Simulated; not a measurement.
# AlAsH+ (triplet): correlated methods under varied settings

Aim: run AlAsH+ (triplet) at one geometry under a spread of methods and options, and see what each costs and gives.

Computed with an electronic-structure code, Gaussian basis. Level: the settings change from run to run.

25 further runs of the same task are left out: 4 for a known fault of the program, 12 that didn't finish, 9 set aside as unsound or not needed. Runs told in other sessions of the task aren't counted.

### 1 What is computed

The geometry is a PBE0/def2-TZVP stationary point (not a proven minimum) of the parent state, kept for this charge and spin. No spin-orbit coupling is included. The filled d shell of As may be among the frozen orbitals whatever the setting's name suggests.

3 atoms, charge 1, spin multiplicity 3.

Atoms are counted from 1 here; the program's logs count them from 0.

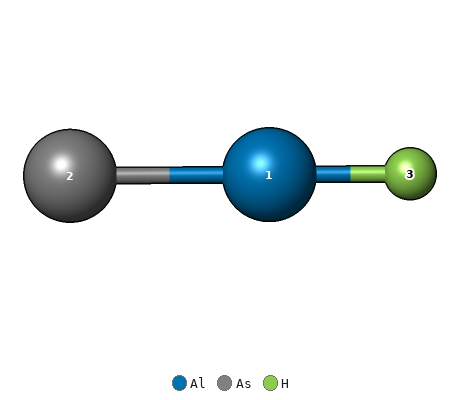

The structure; aluminium blue, arsenic grey, hydrogen green; atoms are numbered from 1 in the order of the file.

### 2 BCCD(T) on UHF/cc-pVDZ

Input file in.yaml:

```yaml
crystal:
  periodic: [false, false, false]
  atoms:
    - {symbol: Al, position_ang: [0.000000, 0.000000, -0.218333]}
    - {symbol: As, position_ang: [0.000000, 0.000000, 2.020067]}
    - {symbol: H, position_ang: [0.000000, 0.000000, -1.801733]}
basis:
  gaussian: {orbitals: cc-pVDZ}
total_charge: 1
magnetization: {spin_polarized: true, initial_magnetization: 2}
correlation: {method: bccd_t, electrons: valence, diis_vectors: 1}
scf: {lower_state_search: off}
```

Command:

```sh
$ dft run in.yaml --threads 1 --pin off --events-out ev --progress --plain --max-ram 2393MiB
```

The program printed:

```text
Functional definition: HF
  name "HF"
  cite "Fock, Z. Phys. 61, 126 (1930) doi:10.1007/BF01340294"
  parent pbe
  exchange = exact_x
  correlation = 0
these checks for a lower state are left out or cut short: stability, starts, cluster_reference, orbital_swaps, neighbouring_geometries, increment
553 factors; integrals over basis functions are off by at most 1.0e-3 eV
mean field evaluation 1: about -67385.7347 eV, gradient 7.5e0 eV
mean field evaluation 2: about -67385.7374 eV, gradient 7.5e0 eV
mean field evaluation 4: about -67386.2982 eV, gradient 8.3e-1 eV
mean field evaluation 8: about -67386.3082 eV, gradient 1.8e-6 eV
mean field -67386.30819204 eV, -2476.4011499771 hartree, gradient 5.1e-6 eV, S^2 2.011484; 0 other end points of the search recorded, 0 dependent functions left out
14 core orbitals not correlated: weight in the atoms' cores, before any rotation towards them, 1.000 or more for the frozen orbitals, at most 0.000 for the correlated occupied ones
reference -67386.30819204 eV, -2476.4011499771 hartree; 10, 8 occupied and 26, 28 virtual orbitals, 553 factors
second order -3.31729926 eV of doubles, -0.00000000 eV of singles
cycle   1  -3.83085106 eV  change   -5.1e-1 eV  update   6.5e-2
cycle   2  -4.03112115 eV  change   -2.0e-1 eV  update   2.5e-2
cycle   3  -4.04245890 eV  change   -1.1e-2 eV  update   9.7e-3
cycle   4  -4.04390789 eV  change   -1.4e-3 eV  update   3.6e-3
cycle   5  -4.04181539 eV  change    2.1e-3 eV  update   2.0e-3
cycle   6  -4.04249165 eV  change   -6.8e-4 eV  update   1.1e-3
cycle   7  -4.04233904 eV  change    1.5e-4 eV  update   6.2e-4
cycle   8  -4.04264185 eV  change   -3.0e-4 eV  update   3.1e-4
cycle   9  -4.04260448 eV  change    3.7e-5 eV  update   1.8e-4
cycle  10  -4.04267963 eV  change   -7.5e-5 eV  update   1.0e-4
cycle  11  -4.04266780 eV  change    1.2e-5 eV  update   6.2e-5
cycle  12  -4.04269177 eV  change   -2.4e-5 eV  update   3.3e-5
cycle  13  -4.04268540 eV  change    6.4e-6 eV  update   1.9e-5
perturbative correction -0.12615167 eV, -0.0046359883 hartree
Total energy: -67390.47702910 eV, -2476.5543519135 hartree
Checks for a lower state left out: stability, starts, cluster_reference, orbital_swaps, neighbouring_geometries, increment
```

Run time: 1.8 s. Hardware: 1 thread of Arm Neoverse V1, shared host.

From the report: ⟨S²⟩ of the determinant 2.011 (pure triplet: 2.00); correlation -4.1688 eV; largest double amplitude 0.06.

### 3 CCSDT/def2-mTZVP

Input file in.yaml:

```yaml
crystal:
  periodic: [false, false, false]
  atoms:
    - {symbol: Al, position_ang: [0.000000, 0.000000, -0.218333]}
    - {symbol: As, position_ang: [0.000000, 0.000000, 2.020067]}
    - {symbol: H, position_ang: [0.000000, 0.000000, -1.801733]}
basis:
  gaussian: {orbitals: def2-mTZVP}
total_charge: 1
magnetization: {spin_polarized: false, initial_magnetization: 2}
hamiltonian: {xc: {name: B3LYP}}
correlation: {method: ccsdt, electrons: outside_noble_gas}
scf: {lower_state_search: off}
```

Same command.

The program printed:

```text
Functional definition: B3LYP
  name "B3LYP"
  cite "Stephens, Devlin, Chabalowski & Frisch, J. Phys. Chem. 98, 11623 (1994) doi:10.1021/j100096a001"
  cite "Becke, Phys. Rev. A 38, 3098 (1988) doi:10.1103/PhysRevA.38.3098"
  cite "Lee, Yang & Parr, Phys. Rev. B 37, 785 (1988) doi:10.1103/PhysRevB.37.785"
  cite "Vosko, Wilk & Nusair, Can. J. Phys. 58, 1200 (1980) doi:10.1139/p80-159"
  parameter a0 = 0.2
  parameter ax = 0.72
  parameter ac = 0.81
  exchange = (1 - a0 - ax)*slater_x + ax*b88_x + a0*exact_x
  correlation = (1 - ac)*vwn_rpa_c + ac*lyp_c
these checks for a lower state are left out or cut short: stability, starts, cluster_reference, orbital_swaps, neighbouring_geometries, increment
850 factors; integrals over basis functions are off by at most 1.5e-7 eV
mean field evaluation 1: about -67446.1119 eV, gradient 1.4e1 eV
mean field evaluation 2: about -67446.1394 eV, gradient 1.4e1 eV
mean field evaluation 4: about -67446.9520 eV, gradient 4.3e0 eV
mean field evaluation 8: about -67447.0088 eV, gradient 1.5e-1 eV
mean field evaluation 16: about -67447.0089 eV, gradient 2.4e-6 eV
mean field -67447.00886966 eV, -2478.6318587355 hartree, gradient 2.4e-6 eV, S^2 2.000000; 0 other end points of the search recorded, 0 dependent functions left out
19 core orbitals not correlated: weight in the atoms' cores, before any rotation towards them, 1.000 or more for the frozen orbitals, at most 0.000 for the correlated occupied ones
reference -67386.27205109 eV, -2476.3998218218 hartree; 5, 3 occupied and 37, 39 virtual orbitals, 850 factors
second order -2.99812274 eV of doubles, -0.27767251 eV of singles
cycle   1  -3.65517053 eV  change   -3.8e-1 eV  update   6.3e-2
cycle   2  -3.86734087 eV  change   -2.1e-1 eV  update   2.9e-2
cycle   3  -3.95384654 eV  change   -8.7e-2 eV  update   1.5e-2
cycle   4  -3.95368687 eV  change    1.6e-4 eV  update   6.0e-3
cycle   5  -3.95806021 eV  change   -4.4e-3 eV  update   2.9e-3
cycle   6  -3.95897856 eV  change   -9.2e-4 eV  update   1.3e-3
cycle   7  -3.95858122 eV  change    4.0e-4 eV  update   6.5e-4
cycle   8  -3.95877361 eV  change   -1.9e-4 eV  update   3.9e-4
cycle   9  -3.95889641 eV  change   -1.2e-4 eV  update   1.8e-4
cycle  10  -3.95876304 eV  change    1.3e-4 eV  update   8.3e-5
cycle  11  -3.95882963 eV  change   -6.7e-5 eV  update   4.2e-5
cycle  12  -3.95884325 eV  change   -1.4e-5 eV  update   1.6e-5
cycle  13  -3.95884347 eV  change   -2.2e-7 eV  update   6.6e-6
cycle  14  -3.95884093 eV  change    2.5e-6 eV  update   2.7e-6
cycle  15  -3.95883884 eV  change    2.1e-6 eV  update   9.9e-7
cycle  16  -3.95883868 eV  change    1.6e-7 eV  update   4.6e-7
Total energy: -67390.23088977 eV, -2476.5453064601 hartree
Checks for a lower state left out: stability, starts, cluster_reference, orbital_swaps, neighbouring_geometries, increment
```

Run time: 9.5 s. Hardware: 1 thread of Arm Neoverse V1, shared host.

From the report: correlation -3.9588 eV; T1 0.022; largest double amplitude 0.07. The orbitals are Kohn-Sham ones, so correlation energy and T1 don't compare with those on Hartree-Fock orbitals.

### 4 HF (UHF)/def2-SVP

Input file in.yaml:

```yaml
crystal:
  periodic: [false, false, false]
  atoms:
    - {symbol: Al, position_ang: [0.000000, 0.000000, -0.218333]}
    - {symbol: As, position_ang: [0.000000, 0.000000, 2.020067]}
    - {symbol: H, position_ang: [0.000000, 0.000000, -1.801733]}
basis:
  gaussian: {orbitals: def2-SVP}
total_charge: 1
magnetization: {spin_polarized: true, initial_magnetization: 2}
hamiltonian: {xc: hf}
output: {forces: true, orbitals: {seedname: orbitals}}
```

Launched as before.

The program printed:

```text
Functional definition: HF
  name "HF"
  cite "Fock, Z. Phys. 61, 126 (1930) doi:10.1007/BF01340294"
  parent pbe
  exchange = exact_x
  correlation = 0
527 factors; integrals over basis functions are off by at most 1.0e-3 eV
mean field evaluation 1: about -67376.7504 eV, gradient 8.4e0 eV
mean field evaluation 2: about -67376.7565 eV, gradient 8.4e0 eV
mean field evaluation 4: about -67377.3261 eV, gradient 1.2e0 eV
mean field evaluation 8: about -67377.3429 eV, gradient 2.1e-3 eV
mean field evaluation 16: about -67363.8005 eV, gradient 1.6e1 eV
mean field evaluation 32: about -67364.9552 eV, gradient 9.5e0 eV
mean field -67377.34288063 eV, -2476.0716808598 hartree, gradient 1.6e-5 eV, S^2 2.012149; 1 other end points of the search recorded, 0 dependent functions left out
the calculation of the forces begins
reference -67377.34288063 eV, -2476.0716808598 hartree; 24, 22 occupied and 31, 33 virtual orbitals, 527 factors
Total energy: -67377.34288063 eV, -2476.0716808598 hartree
Atom 0 at     0.000000     0.000000    -0.218333 Å, force    -0.000000     0.000000    -2.819162 eV/Å
Atom 1 at     0.000000     0.000000     2.020067 Å, force     0.000000    -0.000000     2.265810 eV/Å
Atom 2 at     0.000000     0.000000    -1.801733 Å, force     0.000000    -0.000000     0.553352 eV/Å
Dipole moment:    -0.000000    -0.000000    -1.038680 e Å
```

It took 1.6 s on 1 thread of Arm Neoverse V1, shared host.

From the report: ⟨S²⟩ of the determinant 2.012 (pure triplet: 2.00).

### 5 NEVPT2(4,3)/cc-pVDZ

Input file in.yaml:

```yaml
crystal:
  periodic: [false, false, false]
  atoms:
    - {symbol: Al, position_ang: [0.000000, 0.000000, -0.218333]}
    - {symbol: As, position_ang: [0.000000, 0.000000, 2.020067]}
    - {symbol: H, position_ang: [0.000000, 0.000000, -1.801733]}
basis:
  gaussian: {orbitals: cc-pVDZ}
total_charge: 1
magnetization: {spin_polarized: false, initial_magnetization: 2}
correlation: {method: sc_nevpt2, electrons: outside_noble_gas, active_space: {window: {electrons: 4, orbitals: 3}}}
```

The command is unchanged.

The program printed:

```text
Functional definition: HF
  name "HF"
  cite "Fock, Z. Phys. 61, 126 (1930) doi:10.1007/BF01340294"
  parent pbe
  exchange = exact_x
  correlation = 0
553 factors; integrals over basis functions are off by at most 1.0e-3 eV
mean field evaluation 1: about -67385.7673 eV, gradient 9.0e0 eV
mean field evaluation 2: about -67385.7694 eV, gradient 8.9e0 eV
mean field evaluation 4: about -67386.1935 eV, gradient 1.0e0 eV
mean field evaluation 8: about -67386.1993 eV, gradient 2.6e-6 eV
mean field -67386.19926153 eV, -2476.3971468548 hartree, gradient 5.7e-6 eV, S^2 2.000000; 0 other end points of the search recorded, 0 dependent functions left out
reference -67386.19926153 eV, -2476.3971468548 hartree; 24, 22 occupied and 26, 28 virtual orbitals, 553 factors
state -67386.19926153 eV, -2476.3971468548 hartree
state -67386.19926153 eV, -2476.3971468548 hartree; corrected -67389.09992552 eV, -2476.5037442902 hartree
WARN: 1 active orbitals are nearly empty or full. The corrections depend on them more than the energy does, and are more stable in an active space without them
Total energy: -67389.09992552 eV, -2476.5037442902 hartree
```

Run time: 1.5 s. Hardware: 1 thread of Arm Neoverse V1, shared host.

From the report: 2 determinants; active occupations 2.00, 1.00, 1.00. The report marks this result as in doubt.

### 6 CISD/cc-pVDZ

Changes to in.yaml since step 5:

```diff
@@ -10,2 +10,3 @@
 magnetization: {spin_polarized: false, initial_magnetization: 2}
-correlation: {method: sc_nevpt2, electrons: outside_noble_gas, active_space: {window: {electrons: 4, orbitals: 3}}}
+correlation: {active_space: {ras: {orbitals: [3, 2, 26], electrons: 8, max_holes: 2, max_particles: 2}, fixed_orbitals: true}}
+accuracy: high
```

Same command.

The program printed:

```text
Functional definition: HF
  name "HF"
  cite "Fock, Z. Phys. 61, 126 (1930) doi:10.1007/BF01340294"
  parent pbe
  exchange = exact_x
  correlation = 0
953 factors; integrals over basis functions are off by at most 4.5e-9 eV
mean field evaluation 1: about -67385.7631 eV, gradient 9.0e0 eV
mean field evaluation 2: about -67385.7684 eV, gradient 9.0e0 eV
mean field evaluation 4: about -67386.1936 eV, gradient 1.0e0 eV
mean field evaluation 8: about -67386.1993 eV, gradient 1.7e-4 eV
mean field -67386.19929419 eV, -2476.3971480550 hartree, gradient 2.4e-8 eV, S^2 2.000000; 0 other end points of the search recorded, 0 dependent functions left out
reference -67386.19929419 eV, -2476.3971480550 hartree; 24, 22 occupied and 26, 28 virtual orbitals, 953 factors
state -67389.73197227 eV, -2476.5269715801 hartree
Total energy: -67389.73197227 eV, -2476.5269715801 hartree
```

Wall time 2.4 s (1 thread of Arm Neoverse V1, shared host).

From the report: 14,768 determinants.

(Part 1 of 2 ends here.)
